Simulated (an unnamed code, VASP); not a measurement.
# InSe in two plane-wave programs

Aim: how closely do two programs agree when they are given the same cell, functional and k mesh? The cell comes out of the VASP series on this material, whose earlier steps may have relaxed, scaled or displaced it; both programs get it as it stands.

Main program and level: unnamed code; plane waves, with VASP 6.6.1 beside it; relaxation of cell and atoms at LDA.

### Step 1. The structure

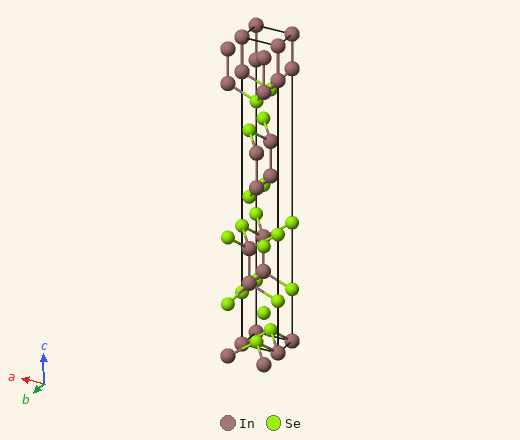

Start, viewed from a free direction; indium brown, selenium green. 1×2×1 cells are drawn. This picture shows the conventional cell, with its axes. Bonds to atoms that aren't drawn are left out. Some periodic images of atoms are drawn too.

### Step 2. The unnamed code: relaxation of cell and atoms, LDA

The unnamed code runs on its default PAW (the set named soft_2) files.

The relaxed volume is the usual yardstick between codes: its relative difference is about their pressure difference at one cell divided by the bulk modulus.

input.yaml

```yaml
crystal:
  lattice:
    - [1.989143212, 1.1484323689, 8.1168788165]
    - [-1.989143212, 1.1484323689, 8.1168788165]
    - [0.0, -2.2968647379, 8.1168788165]
  atoms:
    - { symbol: In, position: [0.9997355226, 0.9997355226, 0.9997355226] }
    - { symbol: In, position: [0.1124797181, 0.1124797181, 0.1124797181] }
    - { symbol: Se, position: [0.6143096607, 0.6143096607, 0.6143096607] }
    - { symbol: Se, position: [0.8311750986, 0.8311750986, 0.8311750986] }
hamiltonian:
  xc: lda
  pseudopotentials: { kind: paw }
kpoints:
  mp_grid: { grid: [7, 7, 7] }
scf:
  occupations: { method: gaussian, width: 0.05 }
relax:
  f_tol: 0.01
  max_steps: 60
  cell: { stress_tol: 0.05 }
output:
  forces: true
  stress: true
```

Run with:

```bash
> dft run input.yaml --threads 4 --pin off --max-ram 9216MiB --backend cpu --events-out ev --progress --plain --runs-dir out
```

Numbers of over 12 decimals in the logs are rounded to 6 here.

What it wrote:

```text
basis.fft_grid_basis auto: the FFT boxes are laid along the combinations [[1, 0, -1], [0, 1, -1], [0, 0, 1]] of the cell's own vectors, 3.978, 3.978 and 8.436 Å long. The dense box has 27×27×60 points. Along the cell's own vectors, as sized, it would have 60×60×60, 4.94 times as many. Of the 6 symmetry operations that the crystal satisfies within crystal.symmetry.tolerance (time reversal apart; of a slab, those that  [...]
Engine: dft, aarch64-unknown-linux-gnu
Pseudopotentials: kind: paw
Pseudopotential: In, paw, valence charge 13, recommended cutoff 420 eV (normal), In.paw
Pseudopotential: Se, paw, valence charge 16, recommended cutoff 420 eV (normal), Se.paw
Functional definition: SPW92
  exchange = slater_x
  correlation = pw_c
Crystal: 4 atoms, lattice volume = 111.253 Å³
Basis set: ecut = 420 eV, 2205 PW (Γ), FFT grids on a1−a3, a2−a3, a3
Bands: 35, of which v1, the nominal top of the filled ones, is band 29 counted from 1 (28 counted from 0)
Symmetry: 6 space group operations
Space group: R3m (ITA 160), of the structure as read, at distance tolerance 4.8e-5 Å
k-points: 44 of 343 (time reversal used)
Non-local potential: In, projectors of the file, l = 0: 2, l = 1: 2, l = 2: 2, l = 3: 2
Non-local potential: Se, projectors of the file, l = 0: 2, l = 1: 2, l = 2: 3, l = 3: 1
PAW form: soft (Blöchl's): semilocal exchange-correlation on the pseudo side does not see the compensation charge
PAW frozen core: In, regenerated for the run's functional, and the local potential with it (the file was generated under x = pbe(κ = 0.804, μ = 0.219515), c = pbe(β = 0.066725))
PAW frozen core: Se, regenerated for the run's functional, and the local potential with it (the file was generated under x = pbe(κ = 0.804, μ = 0.219515), c = pbe(β = 0.066725))
PAW one-centre angular grid: In, 590 points (default); XC on 64 Gauss nodes
PAW one-centre angular grid: Se, 590 points (default); XC on 64 Gauss nodes
Initial density: superposition of atomic densities (neutral atoms: chi_scale 0, normalization atom), corrected by the library's trained network
Initial wavefunctions: pseudopotential atomic-orbital guess
Functional: x = slater, c = lda
SCF iter   1: F=—  HF=-21682.766241 eV  |F-HF|=—  |Δ(HF+E_count)|=         —  Δρ=6.94e-3  dr2=5.72e-2  ethr=1.77e-3  ⟨swp⟩=6.8  Hψ=6629  notcnv=0
preconditioner: auto → Resta (q_TF=auto, 2.448 Å⁻¹)  ε∞=3.4  [insulator: Δε(μ)=0.596 eV  Ē_g=13.923 eV  σ=0.050 eV  W_gap=1.00  n_scr=30 (ndim 8)  ℏωp=21.7 eV  f_vac=0.064  D(μ)=0.00/eV (n_scr^D=0)  ε∞_Penn≈3.4]
SCF iter   2: F=—  HF=-21682.752009 eV  |F-HF|=—  |Δ(HF+E_count)|=   1.42e-2  Δρ=2.90e-3  dr2=5.17e-3  ethr=9.86e-5  ⟨swp⟩=3.1  Hψ=2948  notcnv=0  defer=51
SCF iter   3: F=—  HF=-21682.750883 eV  |F-HF|=—  |Δ(HF+E_count)|=   1.13e-3  Δρ=9.37e-4  dr2=7.44e-4  ethr=8.92e-6  ⟨swp⟩=2.0  Hψ=1929  notcnv=0  defer=51
SCF iter   4: F=—  HF=-21682.750790 eV  |F-HF|=—  |Δ(HF+E_count)|=   9.30e-5  Δρ=2.33e-4  dr2=5.63e-5  ethr=1.28e-6  ⟨swp⟩=2.0  Hψ=1716  notcnv=0  defer=51
SCF iter   5: F=—  HF=-21682.750794 eV  |F-HF|=—  |Δ(HF+E_count)|=   4.64e-6  Δρ=4.72e-5  dr2=2.51e-6  ethr=9.70e-8  ⟨swp⟩=3.0  Hψ=2761  notcnv=0  defer=51
SCF iter   6: F=—  HF=-21682.750795 eV  |F-HF|=—  |Δ(HF+E_count)|=   8.29e-7  Δρ=9.81e-6  dr2=1.48e-7  ethr=4.32e-9  ⟨swp⟩=2.0  Hψ=2720  notcnv=0  defer=51
SCF iter   7: F=-21682.750795 eV  HF=-21682.750795 eV  |F-HF|=3.20e-10  |Δ(HF+E_count)|=   2.96e-8  Δρ=3.77e-6  dr2=2.15e-8  ethr=1.72e-10  ⟨swp⟩=4.0  Hψ=5546  notcnv=0
SCF 1 converged in 7 iterations: F = -21682.750795 eV  dr2 = 2.15e-8
  greatest PAW one-centre occupation: 1.000 electrons in one spin orbital (limit 2), on the Se atom at site 3 (counted from 0), in its partial waves of l = 2
relax step   1: F+E_penalty+E_count = -21682.75079497 eV  Δ(F+E_penalty+E_count) = +0.000e0 eV  max|allowed force component| = 3.153e-2 eV/Å  Δτ_max = 0.0000 Å  P = -0.139 GPa  Ω = 111.253 Å³  (7 SCF iters, dr2 threshold 1.00e-7 eV, accepted)
[...]
relax step   2: F+E_penalty+E_count = -21682.75048057 eV  Δ(F+E_penalty+E_count) = +3.144e-4 eV  max|allowed force component| = 4.599e-2 eV/Å  Δτ_max = 0.0171 Å  P = +0.129 GPa  Ω = 111.300 Å³  energy of the carried Pulay correction = -8.272e-6 eV  (6 SCF iters, dr2 threshold 6.21e-8 eV, rejected (line search))
[...]
relax step   3: F+E_penalty+E_count = -21682.75099371 eV  Δ(F+E_penalty+E_count) = -1.987e-4 eV  max|allowed force component| = 1.442e-3 eV/Å  Δτ_max = 0.0053 Å  P = -0.002 GPa  Ω = 111.161 Å³  energy of the carried Pulay correction = +1.642e-5 eV  (9 SCF iters, accepted)
[...]
relax step   4: F+E_penalty+E_count = -21682.75097754 eV  Δ(F+E_penalty+E_count) = +1.617e-5 eV  max|allowed force component| = 1.437e-3 eV/Å  Δτ_max = 0.0000 Å  P = -0.002 GPa  Ω = 111.161 Å³  stress off target by 1.52e-2 GPa  SCF on the basis re-selected at this cell (its energy is not comparable with the rows above)  (3 SCF iters)
basis re-selected at this cell: Δ(F+E_penalty+E_count) = +1.617e-5 eV, ΔP = +0.000 GPa vs the last step (what re-selecting the basis moved, of the pressure what is left beyond the Pulay correction that the steps carried, after the strain that the cell walked since its last selection, with what the two solves' SCF thresholds leave and, on support functions, any second-order correction that the steps lacked; it is no m [...]
SCF converged after 3 iterations
Free energy (F): -21682.750978 eV
Harris-Foulkes:  -21682.750978 eV  (|F-HF|=3.64e-12)
Internal energy: -21682.750978 eV  (E = F + TS)
E sigma→0 (E₀):  -21682.750978 eV
Fermi energy:    7.845231 eV
--- Per-component energies (eV) ---
  E_band       = -900.006476
  E_kinetic    = 726.817229
  E_local      = -7732.045099  (includes V_loc(G=0)·N_el)
  E_nonlocal   = -437.837648
  E_hartree    = 3561.344964
  E_xc         = -634.429446
  E_vxc        = -399.415050  (∫ρ·V_xc dr)
  E_paw        = -11685.100863  (= ΣΔE_a)
  E_vpaw       = -180.214991  (= ΣTr[D̂ρ^β])
  E_aug_tail   = -0.001150  (compensation charges beyond the density's cutoff)
  E_ewald      = -5486.502762
  E_core_change = 5.003797  (= ΣΔE_core)
  E_smearing   = -0.000000  (= −TS)
  E_closure    = -0.000000  (closes the sum)
  Σ components = -21682.750978   (vs F -21682.750978, Δ=0.00e0)
--- Forces (eV/Å), atoms counted from 1 ---
  atom   1  In    -0.00000000     0.00000000    -0.00136951
  atom   2  In    -0.00000000    -0.00000000     0.00143713
  atom   3  Se     0.00000000    -0.00000000     0.00016285
  atom   4  Se     0.00000000     0.00000000    -0.00023131
  max |Σ_I F_I| component: 8.45e-7 eV/Å
--- Stress (GPa, compression-positive) ---
       -0.010616       0.000000       0.000000
        0.000000      -0.010616      -0.000000
        0.000000      -0.000000       0.015231
  P = ⅓ Tr σ = -0.0020 GPa (-0.020 kbar)
--- Relaxed structure (3 steps of the walk, 2 accepted, 1 SCFs on fresh bases) ---
  F+E_penalty+E_count = -21682.75097754 eV   max|allowed force component| = 1.437e-3 eV/Å   (the final SCF, on the basis selected at the relaxed cell)
  cell:  # Å, volume = 111.1607 Å³
    - [1.988084, 1.147821, 8.118795]
    - [-1.988084, 1.147821, 8.118795]
    - [-1.6147702730808686e-19, -2.295641, 8.118795]
  atoms:
    - { symbol: In, position: [0.999821, 0.999821, 0.999821] }
    - { symbol: In, position: [0.112398, 0.112398, 0.112398] }
    - { symbol: Se, position: [0.614522, 0.614522, 0.614522] }
    - { symbol: Se, position: [0.830959, 0.830959, 0.830959] }
```

It took 14 s on 4 threads of Arm Neoverse V1, shared host; peak memory 0.47 GiB; 53 s of CPU time.

### Step 3. VASP: relaxation of cell and atoms, LDA

The same cell, functional (in two slightly different forms), mesh and smearing now go to VASP, with its own data sets and cutoff.

Lines of VASP's logs that name or quote its potential files are left out.

INCAR

```
SYSTEM = InSe
PREC = Accurate
ENCUT = 400
EDIFF = 1E-06
NELM = 100
ISMEAR = 0
SIGMA = 0.05
LREAL = .FALSE.
ALGO = Normal
GGA = CA
NBANDS = 25
LORBIT = 11
LWAVE = .FALSE.
LCHARG = .FALSE.
KPAR = 4
IBRION = 2
NSW = 60
ISIF = 3
EDIFFG = -0.01
```

POSCAR

```
InSe
1.0
    1.9891432120      1.1484323689      8.1168788165
   -1.9891432120      1.1484323689      8.1168788165
    0.0000000000     -2.2968647379      8.1168788165
In Se
2 2
Direct
    0.9997355226      0.9997355226      0.9997355226
    0.1124797181      0.1124797181      0.1124797181
    0.6143096607      0.6143096607      0.6143096607
    0.8311750986      0.8311750986      0.8311750986
```

KPOINTS

```
Automatic mesh
0
Gamma
7 7 7
0 0 0
```

The projector-augmented-wave data sets are In_d and Se (LDA family, release 64).

Run with:

```bash
> mpirun -np 4 vasp_std
```

What it wrote:

```text
[banner, memory and clock lines left out]
running    4 mpi-ranks, on    1 nodes
 distrk:  each k-point on    1 cores,    4 groups
 distr:  one band on    1 cores,    1 groups

 POSCAR found type information on POSCAR InSe
 POSCAR found :  2 types and       4 ions
 LDA part: xc-table for (Slater(with rela. corr.)+CA(PZ))
 , standard interpolation
 POSCAR, INCAR and KPOINTS ok, starting setup
 FFT: planning ... GRIDC
 FFT: planning ... GRID_SOFT
 FFT: planning ... GRID
 WAVECAR not read
 entering main loop
       N       E                     dE             d eps       ncg     rms          rms(c)
DAV:   1     0.305574337369E+03    0.30557E+03   -0.15154E+04  2200   0.142E+03
DAV:   2     0.162321776992E+02   -0.28934E+03   -0.28345E+03  2270   0.362E+02
DAV:   3    -0.159128259480E+02   -0.32145E+02   -0.31670E+02  2862   0.139E+02
DAV:   4    -0.171094521902E+02   -0.11966E+01   -0.11945E+01  2480   0.294E+01
DAV:   5    -0.171671008274E+02   -0.57649E-01   -0.57644E-01  3589   0.576E+00    0.713E+00
DAV:   6    -0.167191678872E+02    0.44793E+00   -0.93015E-01  2987   0.159E+01    0.436E+00
DAV:   7    -0.166756785421E+02    0.43489E-01   -0.34117E-01  2960   0.428E+00    0.109E+00
DAV:   8    -0.166701556414E+02    0.55229E-02   -0.28485E-02  3378   0.197E+00    0.582E-01
DAV:   9    -0.166693280533E+02    0.82759E-03   -0.45724E-03  2551   0.434E-01    0.140E-01
DAV:  10    -0.166693382429E+02   -0.10190E-04   -0.28589E-04  3456   0.137E-01    0.784E-02
DAV:  11    -0.166693499751E+02   -0.11732E-04   -0.57471E-05  2903   0.810E-02    0.167E-02
DAV:  12    -0.166693468002E+02    0.31750E-05   -0.10056E-05  3160   0.347E-02    0.129E-02
DAV:  13    -0.166693471167E+02   -0.31649E-06   -0.15951E-06  1633   0.848E-03
   1 F= -.16669347E+02 E0= -.16669347E+02  d E =-.166693E+02
 curvature:   0.00 expect dE= 0.000E+00 dE for cont linesearch  0.000E+00
 trial: gam= 0.00000 g(F)=  0.290E-05 g(S)=  0.460E-05 ort = 0.000E+00 (trialstep = 0.100E+01)
 search vector abs. value=  0.750E-05
 reached required accuracy - stopping structural energy minimisation
```

From OUTCAR (step 3):

```text
ion  position               nearest neighbor table
   1  1.000  1.000  1.000-   3 2.62   3 2.62   3 2.62   2 2.75
   2  0.112  0.112  0.112-   4 2.62   4 2.62   4 2.62   1 2.75
   3  0.614  0.614  0.614-   1 2.62   1 2.62   1 2.62
   4  0.831  0.831  0.831-   2 2.62   2 2.62   2 2.62

  LATTYP: Found a trigonal (rhomboedric) cell.
 ALAT       =     8.4355977468
 COS(alpha) =     0.8887934480

 Subroutine GETGRP returns: Found  6 space group operations
 (whereof  6 operations were pure point group operations)

The static configuration has the point symmetry C_3v.

 Found     44 irreducible k-points:

   k-points           NKPTS =     44   k-points in BZ     NKDIM =     44   number of bands    NBANDS=     25

   dimension x,y,z NGX =    56 NGY =   56 NGZ =   56
   dimension x,y,z NGXF=   112 NGYF=  112 NGZF=  112

   ENCUT  =  400.0 eV  29.40 Ry    5.42 a.u.  13.76 13.76 13.76*2*pi/ulx,y,z

   NELECT =      38.0000    total number of electrons

 k-points in reciprocal lattice and weights: Automatic mesh
   0.00000000  0.00000000  0.00000000       0.003
   0.14285714 -0.00000000  0.00000000       0.017
   0.28571429  0.00000000  0.00000000       0.017
   0.42857143  0.00000000  0.00000000       0.017
   0.14285714  0.14285714  0.00000000       0.017
   0.28571429  0.14285714  0.00000000       0.035
   0.42857143  0.14285714  0.00000000       0.035
  -0.42857143  0.14285714 -0.00000000       0.035
  -0.28571429  0.14285714 -0.00000000       0.035
[...]
0.42857143  0.42857143  0.42857143       0.006
  -0.42857143  0.42857143  0.42857143       0.017

 average (electrostatic) potential at core
       1 -96.2299       2 -96.2274       3 -59.9025       4 -59.9023

 E-fermi :   4.6062

 k-point     1 :       0.0000    0.0000    0.0000
  band No.  band energies     occupation
    ...
     15       2.7288      2.00000
     16       3.0558      2.00000
     17       3.0558      2.00000
     18       3.2357      2.00000
     19       3.2357      2.00000
     20       6.2457      0.00000
     21       6.4533      0.00000
     22       8.7081      0.00000
     23       8.7081      0.00000
     24       9.5272      0.00000
    ...

 k-point     2 :       0.1429   -0.0000    0.0000
  band No.  band energies     occupation
    ...
     15       1.8128      2.00000
     16       2.7122      2.00000
     17       2.7877      2.00000
     18       3.0236      2.00000
     19       3.3122      2.00000
     20       6.5622      0.00000
     21       7.1552      0.00000
     22       7.9992      0.00000
     23       8.9013      0.00000
     24       9.0305      0.00000
    ...

 k-point     3 :       0.2857    0.0000    0.0000
  band No.  band energies     occupation
    ...
     15       0.4971      2.00000
     16       2.3135      2.00000
     17       2.4433      2.00000
     18       2.5673      2.00000
     19       3.3254      2.00000
     20       6.0576      0.00000
     21       6.5335      0.00000
     22       8.2283      0.00000
     23       8.7201      0.00000
     24       9.1465      0.00000
    ...

  Total       -0.0136780     -0.0136780     -0.0027399      0.0000000      0.0000000      0.0000000
  in kB       -0.1969799     -0.1969799     -0.0394579      0.0000000      0.0000000      0.0000000
  external PRESSURE =      -0.1444726 kB  Pullay stress =       0.0000000 kB

  energy-cutoff  :      400.00
  volume of cell :      111.25
      direct lattice vectors                 reciprocal lattice vectors
     1.989143212  1.148432369  8.116878816     0.251364506  0.145125365  0.041066688
    -1.989143212  1.148432369  8.116878816    -0.251364506  0.145125365  0.041066688
     0.000000000 -2.296864738  8.116878816     0.000000000 -0.290250730  0.041066688

 POSITION                                       TOTAL-FORCE (eV/Angst)
 -----------------------------------------------------------------------------------
      0.00000     -0.00000     24.34420         0.000000     -0.000000      0.004885
      0.00000     -0.00000      2.73895         0.000000      0.000000     -0.003746
      0.00000     -0.00000     14.95883         0.000000     -0.000000      0.002715
      0.00000     -0.00000     20.23964         0.000000      0.000000     -0.003854
 -----------------------------------------------------------------------------------
    total drift:                               -0.000000     -0.000000     -0.001393

  FREE ENERGIE OF THE ION-ELECTRON SYSTEM (eV)
  ---------------------------------------------------
  free  energy   TOTEN  =       -16.6693471167 eV

  energy  without entropy=      -16.6693471167  energy(sigma->0) =      -16.66934712

 reached required accuracy - stopping structural energy minimisation

 total charge
# of ion       s       p       d       tot
------------------------------------------
    1        0.876   0.704   9.884  11.464
    2        0.876   0.706   9.884  11.466
    3        1.480   2.333   0.025   3.838
    4        1.479   2.334   0.026   3.839
--------------------------------------------------
tot          4.711   6.076  19.819  30.607

[... 3 further parts left out ...]
```

CONTCAR:

```
InSe
   1.00000000000000
     1.9891432120000001    1.1484323689000000    8.1168788164999999
    -1.9891432120000001    1.1484323689000000    8.1168788164999999
     0.0000000000000000   -2.2968647379000000    8.1168788164999999
  In              Se
     2     2
Direct
     0.9997355225999982    0.9997355225999982    0.9997355225999982
     0.1124797180999977    0.1124797180999977    0.1124797180999977
     0.6143096607000018    0.6143096607000018    0.6143096607000018
     0.8311750985999993    0.8311750985999993    0.8311750985999993
```

### Step 4. Comparison

Known differences besides the PAW data sets themselves: the two LDA forms differ slightly; both relaxations stop at a tolerance, which leaves soft axes loose, and VASP keeps its plane-wave basis; the data sets hold 58 valence electrons in the unnamed code (default PAW (the set named soft_2) files) and 38 in VASP; the cutoff is 420 eV in the unnamed code and 400 eV in VASP; the unnamed code makes its cores anew for this functional, VASP keeps those of its LDA data sets; the unnamed code adds a Pulay correction to the stress that steers its cell, VASP none. Total energies have different zeros and are not compared.

Both answers:

| quantity | unnamed code | VASP | difference |
| --- | --- | --- | --- |
| volume (Å³) | 111.16 | 111.25 | -0.08 % |
| edge a after relaxation, in the typed setting (Å) | 8.437 | 8.436 | +0.02 % |

The walks stopped with 0.00 GPa left in the unnamed code and -0.01 GPa in VASP; each walk ends within a tolerance, so the volume difference is uncertain by about these residues over the bulk modulus, most in soft cells.

### Step 5. Results

```
difference in volume (relaxation of cell and atoms, LDA) : -0.083 %
```

The difference in volume is -0.083 % (relaxation of cell and atoms, LDA), within the 1.2 % picked in this series as the mark of a large difference, as far as the stopping tolerances let one tell. Differences of this kind measure data sets and numerical settings, not the functional's error against experiment.

[Lines on the potential files, build, host, timing and source positions are cut from VASP's logs without a mark.]

[Logs are printed without paths, hosts, clocks, repeated set-up lines and the standing remarks that a program may print on its own settings, such as how far it seeks lower states.]

[Hosts, paths, dates, database ids (printed as entryN), source tags and the programs' standing remarks are cut or masked in the printed files.]
